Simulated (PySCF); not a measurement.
# Cyclopropylacetylene (C₅H₆): NMR shifts, electronic excitations and K edges in gas and solvents

Aim: compute the NMR shifts, electronic excitations and K edges of Cyclopropylacetylene (C₅H₆) (`C#CC1CC1`), and see what a dielectric continuum does where one was used.

Computed with PySCF 2.14.0, with density-fitted response routines of our own, on a single molecule, in the gas phase or a continuum. Atoms are numbered from 0 throughout.

**Measured values to compare with.**

NIST CCCBDB Release 22 (SRD 101), experimental dipoles reports, for the gas: dipole moment 0.892 D.

The runs below are set against these values where they give the same quantity.

### 1 Starting geometry

11 atoms, charge 0, multiplicity 1; geometry from: GFN2-xTB.

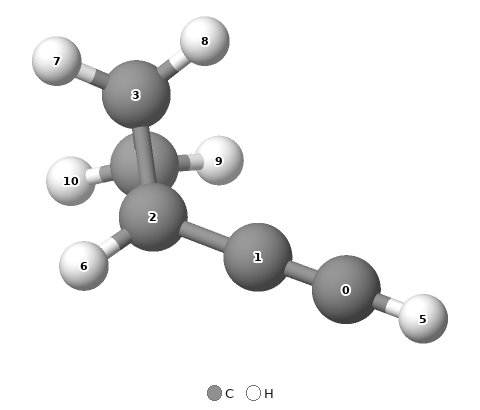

As it starts; carbon grey, hydrogen white, atoms numbered.

### 2 Relaxing the molecule at PBE0-D3(BJ)/def2-SVP

Job settings and geometry (Å):

```
{"job": {"xc": "PBE0", "basis": "def2-SVP", "d3": "d3bj", "grid": 1, "kind": "geom"}, "charge": 0, "multiplicity": 1}
C      2.387057    -0.644792    -0.275339
C      1.276237    -0.446800     0.127448
C     -0.053614    -0.202324     0.587613
C     -0.778304     1.030829     0.114337
C     -1.197912    -0.313066    -0.386242
H      3.362779    -0.822185    -0.616213
H     -0.228933    -0.526685     1.607421
H     -1.414770     1.544297     0.819383
H     -0.257341     1.687536    -0.565881
H     -0.962367    -0.572060    -1.407479
H     -2.127408    -0.732080    -0.031012
```

Log:

```text
step   0  E = -193.66554461  max force = 0.019701
step   1  E = -193.66726452  max force = 0.003362
step   2  E = -193.66728039  max force = 0.000291
step   3  E = -193.66728140  max force = 0.000097
optimisation converged
```

It took 20 s on 1 thread, shared host.

Step by step:

| step | energy from step 0 (eV) | largest force component (eV/Å) |
| --- | --- | --- |
| 0 | 0.0000 | 1.0131 |
| 1 | -0.0468 | 0.1729 |
| 2 | -0.0472 | 0.0150 |
| 3 | -0.0473 | 0.0050 |

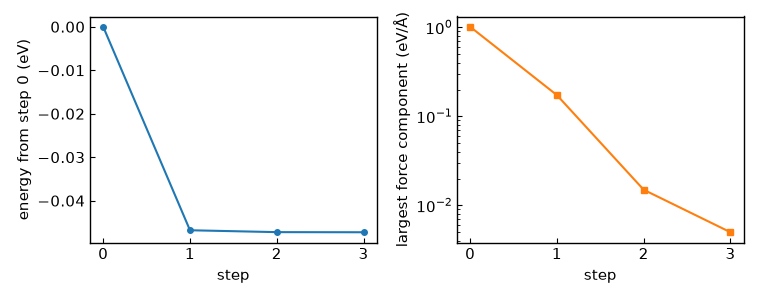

Energy and force, step by step.

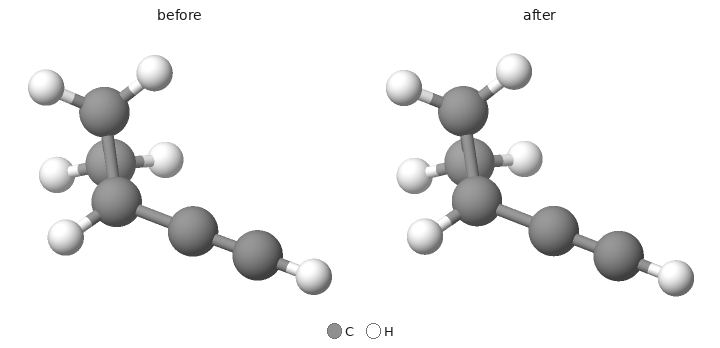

Before and after, at one scale.

Distances of close pairs at the start and the end, largest changes first:

| bond | before (Å) | after (Å) | change (Å) |
| --- | --- | --- | --- |
| C0–H5 | 1.049 | 1.074 | +0.025 |
| C0–C1 | 1.198 | 1.212 | +0.014 |
| C4–H10 | 1.080 | 1.093 | +0.013 |
| C3–H7 | 1.080 | 1.093 | +0.013 |
| C3–H8 | 1.080 | 1.092 | +0.013 |
| C4–H9 | 1.080 | 1.092 | +0.013 |
| C2–H6 | 1.084 | 1.095 | +0.011 |
| C1–C2 | 1.428 | 1.438 | +0.010 |

The final coordinates are the input of the step that follows.

| at the end point | value |
| --- | --- |
| point group (found at 0.08 Å tolerance) | Cs |
| rotational constants (GHz, main isotopes) | 15.965, 3.331, 3.164 |
| dipole moment (D) | 0.91 |

### 3 NMR shieldings: PBE0/pcSseg-1 in cyclohexane

Job settings and geometry (Å):

```
{"job": {"kind": "nmr", "xc": "PBE0", "basis": "pcSseg-1", "solvent": "cyclohexane", "pop": true}, "charge": 0, "multiplicity": 1}
C      2.424423    -0.643297    -0.232755
C      1.295630    -0.436258     0.158057
C     -0.044232    -0.188518     0.617722
C     -0.789637     1.043667     0.158106
C     -1.209174    -0.298249    -0.339368
H      3.424881    -0.827232    -0.576665
H     -0.234492    -0.510635     1.647174
H     -1.416060     1.550568     0.896229
H     -0.266219     1.709941    -0.531401
H     -0.976633    -0.561477    -1.373736
H     -2.131664    -0.737925     0.047701
```

Level: GIAO PBE0/pcSseg-1 NMR shielding, non-relativistic, IEF-PCM cyclohexane.

Log:

```text
coarse grid: 9152 points
cycle   1  E = -193.7144539294  dE =  6.637e-01  |g| = 3.364e-01  |ddm| = 3.082e+00
cycle   2  E = -193.7226861341  dE = -8.232e-03  |g| = 2.966e-01  |ddm| = 6.941e-01
cycle   3  E = -193.7454864942  dE = -2.280e-02  |g| = 3.200e-02  |ddm| = 2.795e-01
cycle   4  E = -193.7456120045  dE = -1.255e-04  |g| = 2.148e-02  |ddm| = 4.162e-02
cycle   5  E = -193.7457113454  dE = -9.934e-05  |g| = 8.116e-03  |ddm| = 1.967e-02
cycle   6  E = -193.7457255716  dE = -1.423e-05  |g| = 2.597e-03  |ddm| = 7.406e-03
cycle   7  E = -193.7457273742  dE = -1.803e-06  |g| = 1.528e-04  |ddm| = 2.117e-03
final grid: 88272 points
cycle   8  E = -193.7774183941  dE = -2.542e-05  |g| = 5.849e-03  |ddm| = 3.466e-02
cycle   9  E = -193.7774155174  dE =  2.877e-06  |g| = 6.848e-03  |ddm| = 1.072e-02
cycle  10  E = -193.7774270782  dE = -1.156e-05  |g| = 1.449e-03  |ddm| = 5.758e-03
cycle  11  E = -193.7774275833  dE = -5.051e-07  |g| = 3.167e-04  |ddm| = 1.173e-03
cycle  12  E = -193.7774276060  dE = -2.268e-08  |g| = 9.339e-05  |ddm| = 2.989e-04
cycle  13  E = -193.7774276082  dE = -2.228e-09  |g| = 1.170e-05  |ddm| = 9.451e-05
cycle  14  E = -193.7774276082  dE = -2.706e-11  |g| = 3.777e-06  |ddm| = 1.345e-05
converged SCF energy = -193.7774276082

GIAO shielding tensors (ppm)
atom      isotropic    diamagn.    paramagn.     s11        s22        s33       span
  0 C      115.343     258.109    -142.766     37.739     45.399    262.891    225.152
  1 C       92.678     255.599    -162.921    -12.107     -4.303    294.445    306.552
  2 C      183.886     252.254     -68.368    154.416    166.529    230.712     76.296
  3 C      173.920     251.358     -77.438    143.392    171.785    206.581     63.189
  4 C      173.929     251.188     -77.258    143.417    171.797    206.575     63.158
  5 H       29.530      32.684      -3.154     24.007     24.263     40.319     16.312
  6 H       30.086      28.768       1.318     22.460     27.694     40.103     17.643
  7 H       30.496      29.491       1.005     24.973     26.165     40.350     15.377
  8 H       30.588      29.935       0.652     25.343     27.704     38.716     13.373
  9 H       30.587      29.932       0.655     25.343     27.702     38.717     13.374
 10 H       30.497      29.496       1.001     24.974     26.165     40.352     15.379
```

Wall time 14 s (1 thread, shared host).

The references, computed at this level on geometries of the same kind, shield at (ppm): 1H TMS 31.26, 13C TMS 184.8. Their shielding less the atom's gives the shift. The references are single molecules in the same continuum. Atoms listed in one row are averaged.

| atoms | environment | σ (ppm) | δ (ppm) |
| --- | --- | --- | --- |
| C1 | alkyne carbon | 92.7 | 92.1 |
| C0 | terminal alkyne carbon | 115.3 | 69.5 |
| C3, C4 | three-membered-ring carbon | 173.9 | 10.9 |
| C2 | three-membered-ring carbon | 183.9 | 0.9 |
| H5 | hydrogen on a terminal alkyne carbon | 29.53 | 1.73 |
| H6 | hydrogen on a three-membered-ring carbon | 30.09 | 1.17 |
| H7, H10 | hydrogen on a three-membered-ring carbon | 30.50 | 0.76 |
| H8, H9 | hydrogen on a three-membered-ring carbon | 30.59 | 0.67 |

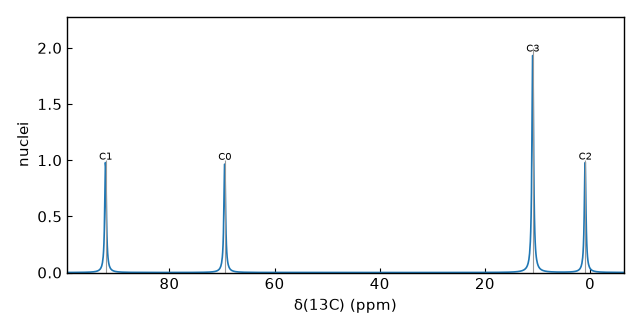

13C lines at the computed shifts, without couplings. Lines are broadened to a width of 0.36 ppm (Lorentzian).

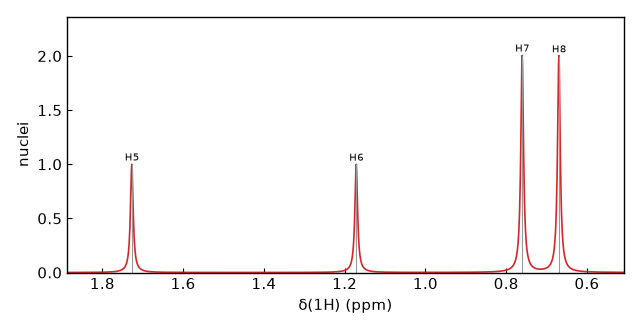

1H lines at the computed shifts, without couplings. Lines are broadened to a width of 0.01 ppm (Lorentzian).

The run also stored atomic charges by several schemes (e):

| atoms | Mulliken | IAO | Hirshfeld | ESP fit |
| --- | --- | --- | --- | --- |
| C0 | -0.39 | -0.27 | -0.14 | -0.42 |
| C1 | 0.28 | -0.03 | -0.05 | -0.05 |
| C2 | -0.32 | -0.15 | -0.03 | -0.01 |
| C3, C4 | -0.19 | -0.27 | -0.08 | -0.32 |

IAO charges:

| atom | value (e) |
| --- | --- |
| C0 | -0.27 |
| C1 | -0.03 |
| C2 | -0.15 |
| C3 | -0.27 |
| C4 | -0.27 |
| H5 | 0.20 |
| H6 | 0.17 |
| H7 | 0.15 |
| H8 | 0.16 |
| H9 | 0.16 |
| H10 | 0.15 |

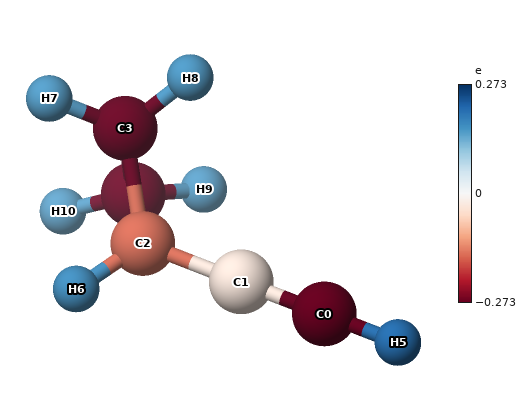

IAO charges, as colours on the atoms.

Mayer bond orders: C0–C1 2.48, C1–C2 1.06, C2–C3 0.93, C3–C4 0.98, C4–C2 0.93.

Ring of atoms C2, C3, C4: NICS(0) -43.7, NICS(1) -8.6, NICS(1)zz -22.9 ppm (means of both faces).

In rings of three or four atoms NICS is ruled by the nearby σ bonds, so it says little on aromaticity.

### 4 NMR shieldings: PBE0/pcSseg-1 in tetrahydrofuran

Same as in step 3 but for these lines:

```diff
@@ -1,2 +1,2 @@
-{"job": {"kind": "nmr", "xc": "PBE0", "basis": "pcSseg-1", "solvent": "cyclohexane", "pop": true}, "charge": 0, "multiplicity": 1}
+{"job": {"kind": "nmr", "xc": "PBE0", "basis": "pcSseg-1", "solvent": "tetrahydrofuran", "pop": false}, "charge": 0, "multiplicity": 1}
 C      2.424423    -0.643297    -0.232755
```

Level: GIAO PBE0/pcSseg-1 NMR shielding, non-relativistic, IEF-PCM tetrahydrofuran.

Log:

```text
coarse grid: 9152 points
cycle   1  E = -193.7179897438  dE =  6.603e-01  |g| = 3.321e-01  |ddm| = 3.081e+00
cycle   2  E = -193.7263685697  dE = -8.379e-03  |g| = 2.904e-01  |ddm| = 6.461e-01
cycle   3  E = -193.7480221168  dE = -2.165e-02  |g| = 3.467e-02  |ddm| = 2.640e-01
cycle   4  E = -193.7481559871  dE = -1.339e-04  |g| = 2.467e-02  |ddm| = 4.324e-02
cycle   5  E = -193.7482923508  dE = -1.364e-04  |g| = 7.920e-03  |ddm| = 2.026e-02
cycle   6  E = -193.7483063273  dE = -1.398e-05  |g| = 2.222e-03  |ddm| = 7.210e-03
cycle   7  E = -193.7483076520  dE = -1.325e-06  |g| = 1.218e-04  |ddm| = 1.896e-03
final grid: 88272 points
cycle   8  E = -193.7799793123  dE = -2.560e-05  |g| = 5.803e-03  |ddm| = 3.513e-02
cycle   9  E = -193.7799768363  dE =  2.476e-06  |g| = 6.697e-03  |ddm| = 1.040e-02
cycle  10  E = -193.7799879819  dE = -1.115e-05  |g| = 1.261e-03  |ddm| = 5.509e-03
cycle  11  E = -193.7799883589  dE = -3.770e-07  |g| = 3.059e-04  |ddm| = 1.054e-03
cycle  12  E = -193.7799883800  dE = -2.109e-08  |g| = 9.139e-05  |ddm| = 2.713e-04
cycle  13  E = -193.7799883821  dE = -2.124e-09  |g| = 1.034e-05  |ddm| = 8.658e-05
cycle  14  E = -193.7799883821  dE = -2.308e-11  |g| = 3.003e-06  |ddm| = 1.142e-05
converged SCF energy = -193.7799883821

GIAO shielding tensors (ppm)
atom      isotropic    diamagn.    paramagn.     s11        s22        s33       span
  0 C      115.460     257.600    -142.139     37.574     45.245    263.562    225.988
  1 C       91.672     256.250    -164.579    -13.696     -5.740    294.451    308.148
  2 C      184.425     252.297     -67.871    155.038    166.829    231.409     76.371
  3 C      174.037     251.430     -77.393    143.350    172.119    206.641     63.291
  4 C      174.047     251.262     -77.216    143.374    172.131    206.635     63.261
  5 H       29.342      32.541      -3.199     23.740     24.001     40.284     16.544
  6 H       29.992      28.660       1.332     22.355     27.509     40.113     17.758
  7 H       30.382      29.350       1.032     24.849     25.975     40.322     15.474
  8 H       30.554      29.893       0.661     25.310     27.633     38.719     13.409
  9 H       30.554      29.890       0.664     25.311     27.632     38.720     13.409
 10 H       30.383      29.356       1.027     24.849     25.974     40.325     15.476
```

Wall time 12 s (1 thread, shared host).

Key values: δ C1 93.6, C0 69.8, C3 11.2, C2 0.9, H5 1.90, H6 1.25 ppm (means over like atoms).

(Continued in part 2 of 2.)
